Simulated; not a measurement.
**CH3N (quintet): correlated methods under varied settings**

What do other methods and options give for CH3N (quintet) at this geometry, and how long do they take?

The runs use an electronic-structure code, Gaussian basis; the settings change from run to run.

22 further runs of the same task are left out: 10 that didn't finish, 12 set aside as unsound or not needed. Runs told in other sessions of the task aren't counted.

## 1. What is computed

The geometry is a PBE0/def2-TZVP stationary point (not a proven minimum) of the parent state, kept for this charge and spin.

5 atoms, charge 0, spin multiplicity 5.

Atoms are counted from 1 here; the program's logs count them from 0.

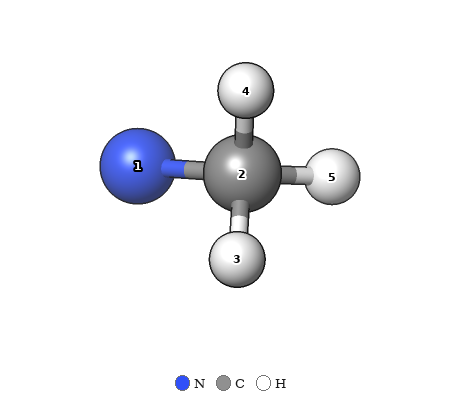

The geometry (nitrogen blue, carbon grey, hydrogen white); atoms are numbered from 1 in the order of the file.

## 2. NEVPT2(6,5)/cc-pVDZ

in.yaml reads:

```yaml
crystal:
  periodic: [false, false, false]
  atoms:
    - {symbol: N, position_ang: [-0.767330, 0.007230, 0.007201]}
    - {symbol: C, position_ang: [0.635942, -0.005992, -0.005968]}
    - {symbol: H, position_ang: [1.018747, -1.037854, -0.004565]}
    - {symbol: H, position_ang: [1.041604, 0.508718, 0.878222]}
    - {symbol: H, position_ang: [1.024810, 0.500066, -0.902610]}
basis:
  gaussian: {orbitals: cc-pVDZ}
magnetization: {spin_polarized: false, initial_magnetization: 4}
correlation: {method: sc_nevpt2, electrons: outside_noble_gas, active_space: {window: {electrons: 6, orbitals: 5}, states: [{multiplicity: 5, weights: [1, 1, 0.5, 1]}], root: 2}}
scf: {lower_state_search: light}
```

The run is started by

```bash
dft run in.yaml --threads 1 --pin off --events-out ev --progress --plain --max-ram 2393MiB
```

What it wrote, cut to the lines that bear on the results:

```text
Functional definition: HF
  name "HF"
  cite "Fock, Z. Phys. 61, 126 (1930) doi:10.1007/BF01340294"
  parent pbe
[...]
818 factors; integrals over basis functions are off by at most 1.4e-7 eV
[...]
a density is far from that of the atoms, so the factors are made again for it
834 factors; integrals over basis functions are off by at most 2.2e-7 eV
[...]
mean field -2548.19437937 eV, -93.6444162136 hartree, gradient 3.7e-6 eV, S^2 6.000000; 7 other end points of the search recorded, 0 dependent functions left out
reference -2548.19437937 eV, -93.6444162136 hartree; 10, 6 occupied and 33, 37 virtual orbitals, 834 factors
state -2546.85384696 eV, -93.5951525561 hartree
state -2546.01490219 eV, -93.5643219045 hartree
state -2541.82409628 eV, -93.4103126280 hartree
state -2540.79148876 eV, -93.3723650016 hartree
state -2546.85384696 eV, -93.5951525561 hartree; corrected -2554.33677573 eV, -93.8701451164 hartree
state -2546.01490219 eV, -93.5643219045 hartree; corrected -2552.83127396 eV, -93.8148189470 hartree
state -2541.82409628 eV, -93.4103126280 hartree; corrected -2548.38859785 eV, -93.6515536112 hartree
state -2540.79148876 eV, -93.3723650016 hartree; corrected -2548.09386822 eV, -93.6407224971 hartree
Total energy: -2548.38859785 eV, -93.6515536112 hartree
```

Run time: 3 s. Hardware: 1 thread of Intel Xeon at 2.60GHz, shared host.

From the report: 4 determinants; active occupations (of the averaged states) 1.29, 1.29, 1.29, 1.14, 1.00.

## 3. CASSCF(6,5)/cc-pVDZ

Changes to in.yaml since step 2:

```diff
@@ -11,3 +11,3 @@
 magnetization: {spin_polarized: false, initial_magnetization: 4}
-correlation: {method: sc_nevpt2, electrons: outside_noble_gas, active_space: {window: {electrons: 6, orbitals: 5}, states: [{multiplicity: 5, weights: [1, 1, 0.5, 1]}], root: 2}}
+correlation: {active_space: {window: {electrons: 6, orbitals: 5}}}
 scf: {lower_state_search: light}
```

Launched as before.

What it wrote, cut to the lines that bear on the results:

```text
Functional definition: HF
  name "HF"
  cite "Fock, Z. Phys. 61, 126 (1930) doi:10.1007/BF01340294"
  parent pbe
[...]
396 factors; integrals over basis functions are off by at most 9.2e-4 eV
[...]
a density is far from that of the atoms, so the factors are made again for it
425 factors; integrals over basis functions are off by at most 8.0e-4 eV
[...]
mean field -2548.19434188 eV, -93.6444148360 hartree, gradient 1.3e-6 eV, S^2 6.000000; 7 other end points of the search recorded, 0 dependent functions left out
reference -2548.19434188 eV, -93.6444148360 hartree; 10, 6 occupied and 33, 37 virtual orbitals, 425 factors
state -2548.19434188 eV, -93.6444148360 hartree
Total energy: -2548.19434188 eV, -93.6444148360 hartree
```

It took 2.6 s on 1 thread of Intel Xeon at 2.60GHz, shared host.

From the report: 5 determinants; active occupations 2.00, 1.00, 1.00, 1.00, 1.00. With so small a space the active step adds no correlation: the energy is the mean field's.

## 4. CASSCF(4,9)/cc-pVDZ

Changes to in.yaml since step 3:

```diff
@@ -11,3 +11,4 @@
 magnetization: {spin_polarized: false, initial_magnetization: 4}
-correlation: {active_space: {window: {electrons: 6, orbitals: 5}}}
-scf: {lower_state_search: light}
+correlation: {active_space: {window: {electrons: 4, orbitals: 9}}}
+accuracy: high
+output: {forces: true}
```

The command is unchanged.

What it wrote, cut to the lines that bear on the results:

```text
Functional definition: HF
  name "HF"
  cite "Fock, Z. Phys. 61, 126 (1930) doi:10.1007/BF01340294"
  parent pbe
[...]
986 factors; integrals over basis functions are off by at most 3.5e-9 eV
[...]
mean field -2548.19437943 eV, -93.6444162160 hartree, gradient 2.6e-8 eV, S^2 6.000000; 6 other end points of the search recorded, 0 dependent functions left out
reference -2548.19437943 eV, -93.6444162160 hartree; 10, 6 occupied and 33, 37 virtual orbitals, 986 factors
state -2548.55088451 eV, -93.6575175358 hartree
[...]
Total energy: -2548.55088451 eV, -93.6575175358 hartree
Atom 0 at    -0.767330     0.007230     0.007201 Å, force    -3.063838     0.028868     0.028753 eV/Å
Atom 1 at     0.635942    -0.005992    -0.005968 Å, force     4.973909    -0.046872    -0.046678 eV/Å
Atom 2 at     1.018747    -1.037854    -0.004565 Å, force    -0.647886    -1.187901     0.011881 eV/Å
Atom 3 at     1.041604     0.508718     0.878222 Å, force    -0.621342     0.607976     1.036974 eV/Å
Atom 4 at     1.024810     0.500066    -0.902610 Å, force    -0.640843     0.597929    -1.030930 eV/Å
Dipole moment:    -0.854486     0.008053     0.008019 e Å
```

Wall time 8 s (1 thread of Intel Xeon at 2.60GHz, shared host).

From the report: 126 determinants; active occupations 1.00, 1.00, 1.00, 1.00, 0.00, 0.00, 0.00, 0.00, 0.00.

## 5. CCSD(T) on UHF/cc-pVDZ

Changes to in.yaml since step 4:

```diff
@@ -10,5 +10,4 @@
   gaussian: {orbitals: cc-pVDZ}
-magnetization: {spin_polarized: false, initial_magnetization: 4}
-correlation: {active_space: {window: {electrons: 4, orbitals: 9}}}
+magnetization: {spin_polarized: true, initial_magnetization: 4}
+correlation: {method: ccsd_t, electrons: valence}
 accuracy: high
-output: {forces: true}
```

Same command.

What it wrote, cut to the lines that bear on the results:

```text
Functional definition: HF
  name "HF"
  cite "Fock, Z. Phys. 61, 126 (1930) doi:10.1007/BF01340294"
  parent pbe
[...]
986 factors; integrals over basis functions are off by at most 3.5e-9 eV
[...]
mean field -2548.41210763 eV, -93.6524175796 hartree, gradient 1.9e-8 eV, S^2 6.022273; 11 other end points of the search recorded, 0 dependent functions left out
determinant -2548.41210763 eV, -93.6524175796 hartree, with singles and doubles -2555.64048820 eV, -93.9180556659 hartree
determinant -2546.87548445 eV, -93.5959477192 hartree, with singles and doubles -2554.06839372 eV, -93.8602822596 hartree
determinant -2546.86358601 eV, -93.5955104596 hartree, with singles and doubles -2554.05393790 eV, -93.8597510180 hartree
determinant -2546.63558117 eV, -93.5871314366 hartree, with singles and doubles -2553.89522954 eV, -93.8539185933 hartree
determinant -2546.45404511 eV, -93.5804601092 hartree, with singles and doubles -2553.74306243 eV, -93.8483265552 hartree
determinant -2545.37866237 eV, -93.5409405226 hartree, with singles and doubles -2552.81495547 eV, -93.8142192533 hartree
2 core orbitals not correlated: weight in the atoms' cores, before any rotation towards them, 1.000 or more for the frozen orbitals, at most 0.000 for the correlated occupied ones
reference -2548.41210763 eV, -93.6524175796 hartree; 8, 4 occupied and 33, 37 virtual orbitals, 986 factors
second order -6.25695874 eV of doubles, -0.00000000 eV of singles
cycle   1  -7.22855835 eV  change   -1.8e-4 eV  update   9.6e-4
[...]
cycle  21  -7.22878654 eV  change   6.9e-10 eV  update   1.4e-9
perturbative correction -0.23589856 eV, -0.0086691122 hartree
Total energy: -2555.87679273 eV, -93.9267396973 hartree
```

Run time: 7.5 s. Hardware: 1 thread of Intel Xeon at 2.60GHz, shared host.

From the report: ⟨S²⟩ of the determinant 6.022 (pure quintet: 6.00); correlation -7.4647 eV; T1 0.028; largest double amplitude 0.03.

## 6. CISD/def2-SVP

Changes to in.yaml since step 5:

```diff
@@ -9,5 +9,4 @@
 basis:
-  gaussian: {orbitals: cc-pVDZ}
-magnetization: {spin_polarized: true, initial_magnetization: 4}
-correlation: {method: ccsd_t, electrons: valence}
-accuracy: high
+  gaussian: {orbitals: def2-SVP}
+magnetization: {spin_polarized: false, initial_magnetization: 4}
+correlation: {active_space: {ras: {orbitals: [4, 4, 33], electrons: 12, max_holes: 2, max_particles: 2}, fixed_orbitals: true}}
```

The command is unchanged.

What it wrote, cut to the lines that bear on the results:

```text
Functional definition: HF
  name "HF"
  cite "Fock, Z. Phys. 61, 126 (1930) doi:10.1007/BF01340294"
  parent pbe
[...]
447 factors; integrals over basis functions are off by at most 1.1e-3 eV
[...]
a density is far from that of the atoms, so the factors are made again for it
466 factors; integrals over basis functions are off by at most 1.1e-3 eV
[...]
mean field -2545.80992404 eV, -93.5567890966 hartree, gradient 2.0e-6 eV, S^2 6.000000; 8 other end points of the search recorded, 0 dependent functions left out
reference -2545.80992404 eV, -93.5567890966 hartree; 10, 6 occupied and 33, 37 virtual orbitals, 466 factors
state -2552.75209357 eV, -93.8119091212 hartree
Total energy: -2552.75209357 eV, -93.8119091212 hartree
```

Run time: 16 s. Hardware: 1 thread of Intel Xeon at 2.60GHz, shared host.

From the report: 234,398 determinants.

## 7. CCSD on ROHF/cc-pVDZ

Changes to in.yaml since step 6:

```diff
@@ -9,4 +9,4 @@
 basis:
-  gaussian: {orbitals: def2-SVP}
+  gaussian: {orbitals: cc-pVDZ, fitting: {mean_field: def2-universal-jkfit}}
 magnetization: {spin_polarized: false, initial_magnetization: 4}
-correlation: {active_space: {ras: {orbitals: [4, 4, 33], electrons: 12, max_holes: 2, max_particles: 2}, fixed_orbitals: true}}
+correlation: {method: ccsd, electrons: outside_noble_gas, diis_vectors: 12}
```

The command is unchanged.

What it wrote, cut to the lines that bear on the results:

```text
Functional definition: HF
  name "HF"
  cite "Fock, Z. Phys. 61, 126 (1930) doi:10.1007/BF01340294"
  parent pbe
[...]
206 factors; integrals over basis functions are off by at most 2.6e-1 eV
[...]
mean field -2548.19310801 eV, -93.6443694919 hartree, gradient 1.8e-6 eV, S^2 6.000000; 7 other end points of the search recorded, 0 dependent functions left out
[...]
determinant -2548.19310801 eV, -93.6443694919 hartree, with singles and doubles -2555.63632939 eV, -93.9179028325 hartree
determinant -2546.67758743 eV, -93.5886751378 hartree, with singles and doubles -2554.06372082 eV, -93.8601105335 hartree
determinant -2546.12493153 eV, -93.5683654081 hartree, with singles and doubles -2553.73881602 eV, -93.8481705024 hartree
determinant -2544.92528078 eV, -93.5242790563 hartree, with singles and doubles -2552.82928960 eV, -93.8147460230 hartree
2 core orbitals not correlated: weight in the atoms' cores, before any rotation towards them, 1.000 or more for the frozen orbitals, at most 0.000 for the correlated occupied ones
reference -2548.19310801 eV, -93.6443694919 hartree; 8, 4 occupied and 33, 37 virtual orbitals, 206 factors
second order -6.30056626 eV of doubles, -0.12763714 eV of singles
cycle   1  -7.44352376 eV  change   -3.0e-4 eV  update   1.5e-3
[...]
cycle   8  -7.44410641 eV  change    1.1e-5 eV  update   1.2e-5
Total energy: -2555.63721442 eV, -93.9179353567 hartree
```

Run time: 2.7 s. Hardware: 1 thread of Intel Xeon at 2.60GHz, shared host.

From the report: correlation -7.4441 eV; T1 0.037; largest double amplitude 0.03.

[end of part 1 of 2]
